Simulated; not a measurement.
**Preparing CdS (F-43m) as a host crystal**

Aim: the runs on the perfect crystal CdS (F-43m) that a defect calculation needs first.

Main program and level: unnamed code; plane-wave PAW DFT, r2SCAN; relaxation of the host's cell and atoms; PAW set soft_1, in the first sound run; inputs show where later runs differ.

**1. The starting structure**

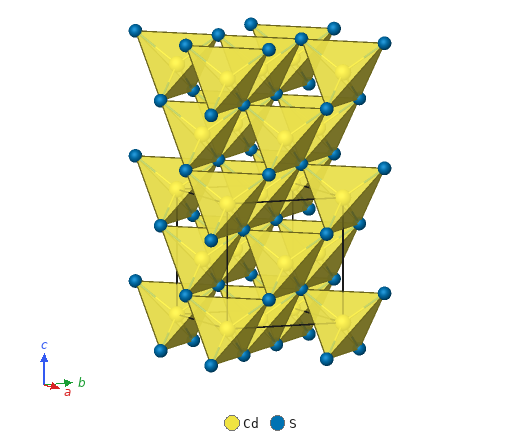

The starting structure, seen slightly off an axis (cadmium yellow, sulfur blue). 1×1×2 cells are drawn. This picture shows the conventional cell, with its axes. Some periodic images of atoms are drawn too.

**2. Host cell relaxation**

Lattice and positions are set free, within the symmetry that the program keeps.

Input file cell/input.yaml:

```yaml
crystal:
  lattice:
    - [0.0, 2.9429535, 2.9429535]
    - [2.9429535, 0.0, 2.9429535]
    - [2.9429535, 2.9429535, 0.0]
  atoms:
    - { symbol: Cd, position: [0.0, 0.0, 0.0] }
    - { symbol: S, position: [0.75, 0.75, 0.75] }
basis:
  ecutwfc: 500
  xc_grid: 2
hamiltonian:
  xc: r2scan
  pseudopotentials: { kind: paw, paw: { folder: soft_1 } }
kpoints:
  mp_grid: { grid: [8, 8, 8] }
scf:
  occupations: { method: fixed }
  max_iter: 100
relax:
  f_tol: 0.005
  max_steps: 60
  cell: {}
output:
  forces: true
  stress: true
checkpoint:
  write: "../cell.run"
  compress: false
  write_wavefunctions: false
  write_every: 100000
```

The run is started by

```bash
$ dft run input.yaml --threads 32 --pin off --max-ram 56524MiB --backend cuda --events-out ev --progress --plain --runs-dir out --max-vram 78GiB
```

Numbers of over 12 decimals in the logs are rounded to 6 here.

Log:

```text
Engine: dft, aarch64-unknown-linux-gnu
[...]
Pseudopotential: Cd, paw, valence charge 20, recommended cutoff 500 eV (meta_gga), soft_1/Cd.paw
Pseudopotential: S, paw, valence charge 6, recommended cutoff 500 eV (meta_gga), soft_1/S.paw
Functional definition: r2SCAN
[...]
Crystal: 2 atoms, lattice volume = 50.978 Å³
Basis set: ecut = 500 eV, 1291 PW (Γ), exchange–correlation on 64×64×64 points (8 copies of the dense FFT grid, shifted against one another)
Bands: 17, of which v1, the nominal top of the filled ones, is band 13 counted from 1 (12 counted from 0)
[...]
Space group: F-43m (ITA 216), of the structure as read, at distance tolerance 3.7e-5 Å
k-points: 29 of 512 (time reversal used)
[...]
Functional: x = r2scan, c = r2scan; τ floored in thin density (d = 2e-4 eV/Å³)
[...]
SCF 3 converged in 5 iterations: F = -9175.669872 eV  dr2 = 5.36e-12
relax step   3: F+E_penalty+E_count = -9175.66987218 eV  Δ(F+E_penalty+E_count) = +5.531e-5 eV  max|allowed force component| = 7.055e-17 eV/Å  Δτ_max = 0.0000 Å  P = +0.011 GPa  Ω = 50.790 Å³  stress  [...]
basis re-selected at this cell: Δ(F+E_penalty+E_count) = +5.531e-5 eV, ΔP = -0.000 GPa vs the last step (what re-selecting the basis moved, of the pressure what is left beyond the Pulay correction tha [...]
SCF converged after 5 iterations
Free energy (F): -9175.669872 eV
[...]
Fermi energy:    6.318766 eV
--- Per-component energies (eV) ---
[...]
--- Forces (eV/Å), atoms counted from 1 ---
[...]
--- Stress (GPa, compression-positive) ---
        0.011039       0.000000       0.000000
        0.000000       0.011039       0.000000
        0.000000       0.000000       0.011039
  P = ⅓ Tr σ = 0.0110 GPa (0.110 kbar)
--- Band table (eV; the first three rows and the last of 29) ---
[...]
--- Relaxed structure (2 steps of the walk, 2 accepted, 1 SCFs on fresh bases) ---
[...]
```

It took 1.9 s on 1 × NVIDIA GB200 with 32 threads of Arm Neoverse V2, shared host; peak memory 1 GiB; 5.8 s of CPU time.

Relaxation path:

```
step  energy less that of the first step (eV)  largest force component (eV/Å)  pressure (GPa)  volume (Å³)
   1                                   0.0000                          0.0000           -0.21        50.98
   2                                  -0.0002                          0.0000            0.01        50.79
  3*                                  -0.0001                          0.0000            0.01        50.79
```

Relaxation steps marked * repeat the geometry before them on a plane-wave basis chosen anew for their cell, so energy and pressure can jump there.

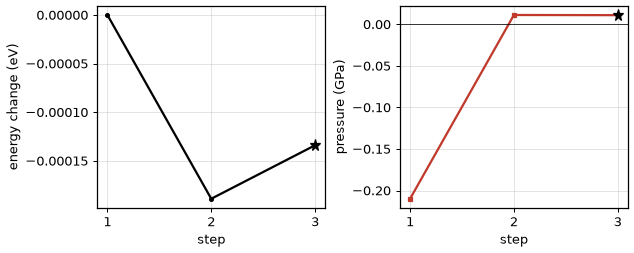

Energy and pressure along the relaxation. Stars mark steps on a basis chosen anew.

| conventional cell, symmetrised | before | after | change |
| --- | --- | --- | --- |
| a (Å) | 5.886 | 5.879 | -0.1 % |
| b (Å) | 5.886 | 5.879 | -0.1 % |
| c (Å) | 5.886 | 5.879 | -0.1 % |
| volume (Å³/atom) | 25.49 | 25.40 | -0.4 % |

The relaxed structure:

```xyz
2
Lattice="0.0000 2.9393 2.9393 2.9393 0.0000 2.9393 2.9393 2.9393 0.0000" Properties=species:S:1:pos:R:3 pbc="T T T"
Cd    0.0000    0.0000    0.0000
S     4.4090    4.4090    4.4090
```

This step gave:

```yaml
pressure: 0.01104 GPa
```

The cell shrank by 0.4 % in volume.

**3. Dielectric tensors of the host**

The response to a uniform electric field gives the electronic dielectric tensor.

This step: plane-wave PAW DFPT, PBEsol; dielectric tensors, Born charges and zone-centre modes of the host; PAW set soft_1.

Input file eps/input.yaml:

```yaml
crystal:
  lattice:
    - [0.0, 2.9393432256, 2.9393432256]
    - [2.9393432256, 0.0, 2.9393432256]
    - [2.9393432256, 2.9393432256, 0.0]
  atoms:
    - { symbol: Cd, position: [0.0, 0.0, 0.0] }
    - { symbol: S, position: [0.75, 0.75, 0.75] }
basis:
  ecutwfc: 420
hamiltonian:
  xc: pbesol
  pseudopotentials: { kind: paw, paw: { folder: soft_1 }, xc_functional: pbe }
kpoints:
  mp_grid: { grid: [7, 7, 7] }
scf:
  occupations: { method: fixed }
  max_iter: 100
phonons:
  method: dfpt
  dielectric: true
  rigid_motions: translations
```

Log:

```text
[...]
Crystal: 2 atoms, lattice volume = 50.790 Å³
Basis set: ecut = 420 eV, 965 PW (Γ), exchange–correlation on 60×60×60 points (8 copies of the dense FFT grid, shifted against one another)
Bands: 17, of which v1, the nominal top of the filled ones, is band 13 counted from 1 (12 counted from 0)
[...]
k-points: 64 of 343 (irreducible under 4 space group operations, time reversal used)
[...]
SCF iter   1: F=—  HF=-9070.336791 eV  |F-HF|=—  |Δ(HF+E_count)|=         —  Δρ=2.53e-2  dr2=2.47e-1  ethr=3.10e-3  ⟨swp⟩=5.2  Hψ=4870  notcnv=0  defer=122
[...]
k-points: 110
[...]
SCF iter   2: F=—  HF=-9070.279487 eV  |F-HF|=—  |Δ(HF+E_count)|=   4.79e-7  Δρ=7.78e-5  dr2=6.83e-7  ethr=1.76e-8
SCF iter   3: F=-9070.279488 eV  HF=-9070.279488 eV  |F-HF|=8.35e-8  |Δ(HF+E_count)|=   6.63e-7  Δρ=2.58e-5  dr2=7.30e-8  ethr=2.63e-9
SCF 1 converged in 3 iterations: F = -9070.279488 eV  dr2 = 7.30e-8
[...]
WARN: field response: ε∞ stands inside a basis, on 10×10×10 points; the force constants stand on the 7×7×7 k-mesh, whose period is 10.56 times the interband length at k = (0.0000, 0.0000, 0.0000), dir [...]
SCF converged after 9 iterations
Free energy (F): -9070.281353 eV
[...]
Fermi energy:    6.476774 eV
[...]
--- Band table (eV; the first three rows and the last of 64) ---
[...]
--- Phonons (Γ-DFPT): 2 representative perturbations + reference, on 64 of 343 k-points (Σ response iterations 12) ---
  k mesh reduced under 4 symmetry operations, with k and −k counted as one. Each operation leaves every solved perturbation unchanged. A smaller set is not considered because the run solves the response to a homogeneous field
  ASR residual: 1.765e-5 → 0.000e0 eV/Å²; symmetrization residual: 1.450e-6 eV/Å²
  ASR residual per site (eV/Å²): 1.76e-5 3.76e-6
  Γ frequencies (cm⁻¹): 0.00 0.00 0.00 220.95 220.95 220.95
  ε∞ (high-frequency dielectric tensor):
        6.489538     0.000000     0.000000
        0.000000     6.489538     0.000000
        0.000000     0.000000     6.489538
  ε⁰ (static dielectric tensor: ions relaxed, cell fixed):
       10.340995     0.000000     0.000000
        0.000000    10.340995    -0.000000
        0.000000    -0.000000    10.340995
  ε⁰ − ε∞ (ionic part):
        3.851457     0.000000    -0.000000
        0.000000     3.851457    -0.000000
       -0.000000    -0.000000     3.851457
  softest optical mode at Γ: 220.95 cm⁻¹; the repairs (sum rule, projections) moved no ω² at Γ by more than (0.34 cm⁻¹)²
  Born effective charges Z* (e; rows j = field, columns β = displacement):
    site 0:
         2.20032    0.00000   -0.00000
         0.00000    2.20032    0.00000
        -0.00000    0.00000    2.20032
    site 1:
        -2.20032   -0.00000    0.00000
        -0.00000   -2.20032   -0.00000
         0.00000   -0.00000   -2.20032
  Z* charge neutrality: 5.302e-4 e pre-enforcement
  solved inside a basis spanned on kpoints, on 10×10×10 k-points transformed towards the longest dipole: ε∞ is read to err by 1.7e-2, Z* by 2.1e-2 e (field_mesh: kpoints solves on kpoints); Z* is corrected for what the basis lacks
  optical modes at Γ without the LO–TO term, one row a degenerate level:
      ω (cm⁻¹)  modes    IR ((D/Å)²/amu)
        220.95      3            13.4327
  optical modes at Γ + LO–TO along q̂ = [1.0000, 0.0000, 0.0000]:
      ω (cm⁻¹)  modes    IR ((D/Å)²/amu)
        220.95      2             8.9551
        278.91      1             4.4776
  optical modes at Γ + LO–TO along q̂ = [0.0000, 1.0000, 0.0000]:
      ω (cm⁻¹)  modes    IR ((D/Å)²/amu)
        220.95      2             8.9551
        278.91      1             4.4776
  optical modes at Γ + LO–TO along q̂ = [0.0000, 0.0000, 1.0000]:
      ω (cm⁻¹)  modes    IR ((D/Å)²/amu)
        220.95      2             8.9551
        278.91      1             4.4776
[...]
```

Elapsed: 6 s, on 1 × NVIDIA GB200 with 32 threads; peak memory 1.5 GiB.

Electronic dielectric tensor:

```
6.49 0.00 0.00
0.00 6.49 0.00
0.00 0.00 6.49
```

Static dielectric tensor:

```
10.34  0.00  0.00
 0.00 10.34  0.00
 0.00  0.00 10.34
```

The electronic dielectric tensor is isotropic, 6.49. The static dielectric tensor is isotropic, 10.34.

**4. Primitive cell on a dense mesh**

A dense mesh gives the host's converged energy, against which the supercell's sampling is tested.

This step: plane-wave PAW DFT, r2SCAN; single point of the host's primitive cell on a dense mesh; PAW set soft_1.

Input file dense/input.yaml:

```yaml
crystal:
  lattice:
    - [0.0, 2.9393432256, 2.9393432256]
    - [2.9393432256, 0.0, 2.9393432256]
    - [2.9393432256, 2.9393432256, 0.0]
  atoms:
    - { symbol: Cd, position: [0.0, 0.0, 0.0] }
    - { symbol: S, position: [0.75, 0.75, 0.75] }
basis:
  ecutwfc: 500
  xc_grid: 2
hamiltonian:
  xc: r2scan
  pseudopotentials: { kind: paw, paw: { folder: soft_1 } }
kpoints:
  mp_grid: { grid: [8, 8, 8] }
scf:
  occupations: { method: fermi_dirac, width: 0.01 }
  max_iter: 80
```

Log:

```text
[...]
Crystal: 2 atoms, lattice volume = 50.790 Å³
Basis set: ecut = 500 eV, 1243 PW (Γ), exchange–correlation on 64×64×64 points (8 copies of the dense FFT grid, shifted against one another)
Bands: 17, of which v1, the nominal top of the filled ones, is band 13 counted from 1 (12 counted from 0)
[...]
k-points: 29 of 512 (time reversal used)
[...]
SCF iter   2: F=—  HF=-9175.648095 eV  |F-HF|=—  |Δ(HF+E_count)|=   1.11e-2  Δρ=1.31e-2  dr2=4.13e-2  dr2_τ=8.58e-3  ethr=1.50e-3  ⟨swp⟩=2.3  Hψ=866  notcnv=0
[...]
SCF iter   6: F=—  HF=-9175.669872 eV  |F-HF|=—  |Δ(HF+E_count)|=   4.45e-4  Δρ=4.10e-5  dr2=6.56e-7  dr2_τ=3.45e-8  ethr=4.08e-8  ⟨swp⟩=2.0  Hψ=754  notcnv=0
SCF iter   7: F=-9175.669872 eV  HF=-9175.669872 eV  |F-HF|=2.18e-9  |Δ(HF+E_count)|=   3.74e-7  Δρ=5.87e-6  dr2=1.42e-8  dr2_τ=5.95e-10  ethr=3.85e-10  ⟨swp⟩=3.0  Hψ=1245  notcnv=0
SCF 1 converged in 7 iterations: F = -9175.669872 eV  dr2 = 1.42e-8
[...]
SCF converged after 7 iterations
Free energy (F): -9175.669872 eV
[...]
Fermi energy:    7.093346 eV
[...]
```

Wall time 1.1 s (1 × NVIDIA GB200 with 32 threads); peak memory 1.1 GiB.

In the SCF lines HF is the Harris–Foulkes energy and dr2 the Hartree energy of the density residual, in eV; the loop may stop once dr2 is under the threshold and the program's other checks hold. Hψ counts applications of the Hamiltonian.

**5. Self-consistent run**

This step: plane-wave PAW DFT, r2SCAN; single point of the defect-free supercell, a test of its k-points; PAW set soft_1.

System of this step: CdS (F-43m). The cell holds 54 atoms: 27 Cd and 27 S. Its edges and angles: a = 12.471 Å, b = 12.471 Å, c = 12.471 Å, α = 60.0°, β = 60.0°, γ = 60.0°.

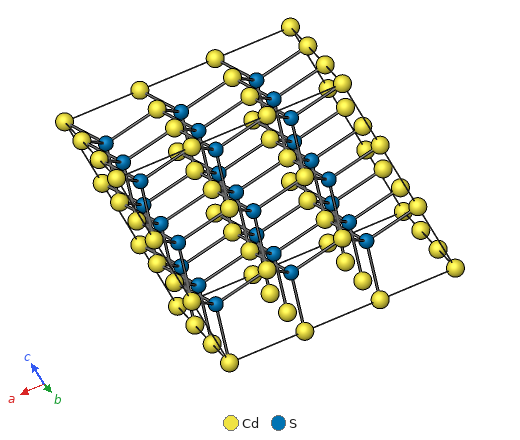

The cell of this step (cadmium yellow, sulfur blue). Bonds to atoms that aren't drawn are left out. Some periodic images of atoms are drawn too.

Input file pristine.sampling/input.yaml:

```yaml
crystal:
  lattice:
    - [0.0, 8.8180296768, 8.8180296768]
    - [8.8180296768, 0.0, 8.8180296768]
    - [8.8180296768, 8.8180296768, 0.0]
  atoms:
    - { symbol: Cd, position: [0.0, 0.0, 0.0] }
    - { symbol: S, position: [0.25, 0.25, 0.25] }
    - { symbol: Cd, position: [0.0, 0.0, 0.3333333333] }
    - { symbol: S, position: [0.25, 0.25, 0.5833333333] }
    - { symbol: Cd, position: [0.0, 0.0, 0.6666666667] }
    - { symbol: S, position: [0.25, 0.25, 0.9166666667] }
    - { symbol: Cd, position: [0.0, 0.3333333333, 0.0] }
    - { symbol: S, position: [0.25, 0.5833333333, 0.25] }
    - { symbol: Cd, position: [0.0, 0.3333333333, 0.3333333333] }
    - { symbol: S, position: [0.25, 0.5833333333, 0.5833333333] }
    - { symbol: Cd, position: [0.0, 0.3333333333, 0.6666666667] }
    - { symbol: S, position: [0.25, 0.5833333333, 0.9166666667] }
    - { symbol: Cd, position: [0.0, 0.6666666667, 0.0] }
    - { symbol: S, position: [0.25, 0.9166666667, 0.25] }
    - { symbol: Cd, position: [0.0, 0.6666666667, 0.3333333333] }
    - { symbol: S, position: [0.25, 0.9166666667, 0.5833333333] }
    - { symbol: Cd, position: [0.0, 0.6666666667, 0.6666666667] }
    - { symbol: S, position: [0.25, 0.9166666667, 0.9166666667] }
    - { symbol: Cd, position: [0.3333333333, 0.0, 0.0] }
    - { symbol: S, position: [0.5833333333, 0.25, 0.25] }
    - { symbol: Cd, position: [0.3333333333, 0.0, 0.3333333333] }
    - { symbol: S, position: [0.5833333333, 0.25, 0.5833333333] }
    - { symbol: Cd, position: [0.3333333333, 0.0, 0.6666666667] }
    - { symbol: S, position: [0.5833333333, 0.25, 0.9166666667] }
    - { symbol: Cd, position: [0.3333333333, 0.3333333333, 0.0] }
    - { symbol: S, position: [0.5833333333, 0.5833333333, 0.25] }
    - { symbol: Cd, position: [0.3333333333, 0.3333333333, 0.3333333333] }
    - { symbol: S, position: [0.5833333333, 0.5833333333, 0.5833333333] }
    - { symbol: Cd, position: [0.3333333333, 0.3333333333, 0.6666666667] }
    - { symbol: S, position: [0.5833333333, 0.5833333333, 0.9166666667] }
    - { symbol: Cd, position: [0.3333333333, 0.6666666667, 0.0] }
    - { symbol: S, position: [0.5833333333, 0.9166666667, 0.25] }
    - { symbol: Cd, position: [0.3333333333, 0.6666666667, 0.3333333333] }
    - { symbol: S, position: [0.5833333333, 0.9166666667, 0.5833333333] }
    - { symbol: Cd, position: [0.3333333333, 0.6666666667, 0.6666666667] }
    - { symbol: S, position: [0.5833333333, 0.9166666667, 0.9166666667] }
    - { symbol: Cd, position: [0.6666666667, 0.0, 0.0] }
    - { symbol: S, position: [0.9166666667, 0.25, 0.25] }
    - { symbol: Cd, position: [0.6666666667, 0.0, 0.3333333333] }
    - { symbol: S, position: [0.9166666667, 0.25, 0.5833333333] }
    - { symbol: Cd, position: [0.6666666667, 0.0, 0.6666666667] }
    - { symbol: S, position: [0.9166666667, 0.25, 0.9166666667] }
    - { symbol: Cd, position: [0.6666666667, 0.3333333333, 0.0] }
    - { symbol: S, position: [0.9166666667, 0.5833333333, 0.25] }
    - { symbol: Cd, position: [0.6666666667, 0.3333333333, 0.3333333333] }
    - { symbol: S, position: [0.9166666667, 0.5833333333, 0.5833333333] }
    - { symbol: Cd, position: [0.6666666667, 0.3333333333, 0.6666666667] }
    - { symbol: S, position: [0.9166666667, 0.5833333333, 0.9166666667] }
    - { symbol: Cd, position: [0.6666666667, 0.6666666667, 0.0] }
    - { symbol: S, position: [0.9166666667, 0.9166666667, 0.25] }
    - { symbol: Cd, position: [0.6666666667, 0.6666666667, 0.3333333333] }
    - { symbol: S, position: [0.9166666667, 0.9166666667, 0.5833333333] }
    - { symbol: Cd, position: [0.6666666667, 0.6666666667, 0.6666666667] }
    - { symbol: S, position: [0.9166666667, 0.9166666667, 0.9166666667] }
basis:
  ecutwfc: 500
  xc_grid: 2
hamiltonian:
  xc: r2scan
  pseudopotentials: { kind: paw, paw: { folder: soft_1 } }
kpoints:
  mp_grid: { grid: [1, 1, 1], shift: [0.25, 0.25, 0.25] }
scf:
  occupations: { method: fermi_dirac, width: 0.01 }
  max_iter: 80
```

Log:

```text
[...]
Crystal: 54 atoms, lattice volume = 1371.338 Å³
Basis set: ecut = 500 eV, 34717 PW (Γ), exchange–correlation on 192×192×192 points (8 copies of the dense FFT grid, shifted against one another)
Bands: 405, of which v1, the nominal top of the filled ones, is band 351 counted from 1 (350 counted from 0)
[...]
k-points: 1
[...]
SCF iter   2: F=—  HF=-247740.683944 eV  |F-HF|=—  |Δ(HF+E_count)|=   4.90e-1  Δρ=1.62e-2  dr2=2.99e0  dr2_τ=2.50e-1  ethr=1.60e-3  ⟨swp⟩=4.0  Hψ=813  notcnv=0
[...]
SCF iter   7: F=—  HF=-247741.319219 eV  |F-HF|=—  |Δ(HF+E_count)|=   1.03e-2  Δρ=1.05e-5  dr2=1.60e-6  dr2_τ=4.03e-8  ethr=5.42e-9  ⟨swp⟩=3.0  Hψ=603  notcnv=0  defer=45
SCF iter   8: F=-247741.319220 eV  HF=-247741.319220 eV  |F-HF|=2.71e-8  |Δ(HF+E_count)|=   1.39e-6  Δρ=2.22e-6  dr2=7.68e-8  dr2_τ=3.33e-9  ethr=1.42e-10  ⟨swp⟩=3.0  Hψ=969  notcnv=0
SCF 1 converged in 8 iterations: F = -247741.319220 eV  dr2 = 7.68e-8
[...]
SCF converged after 8 iterations
Free energy (F): -247741.319220 eV
[...]
Fermi energy:    7.308614 eV
[...]
```

Wall time 1.5 s (1 × NVIDIA GB200 with 32 threads); peak memory 1.5 GiB; 3.7 s of CPU time.

Numbers from this step:

* energy over dense mesh: 0.03273 eV/atom

**6. Outcome**

```json
{"primitive cell vectors, lengths": "4.157, 4.157, 4.157 Å", "electronic dielectric constant": "6.49", "static dielectric constant": "10.34", "gap on the k-mesh of the response run (PBEsol)": "0.95 eV", "energy an atom at one point at (¼, ¼, ¼) less that on the dense mesh": "0.033 eV"}
```

What this shows: The k-mesh can miss the band edges, so this gap is an upper bound at this level. All at zero temperature.

[Logs are printed without paths, hosts, clocks, repeated set-up lines and the standing remarks that a program may print on its own settings, such as how far it seeks lower states.]

[Hosts, paths, dates, database ids (printed as entryN), source tags and the programs' standing remarks are cut or masked in the printed files.]

[Runs of the host that timed out are not shown.]

[For some hosts the program warned that the k-mesh of the response run may be too coarse for force constants and the static dielectric constant; such warnings are not always shown.]
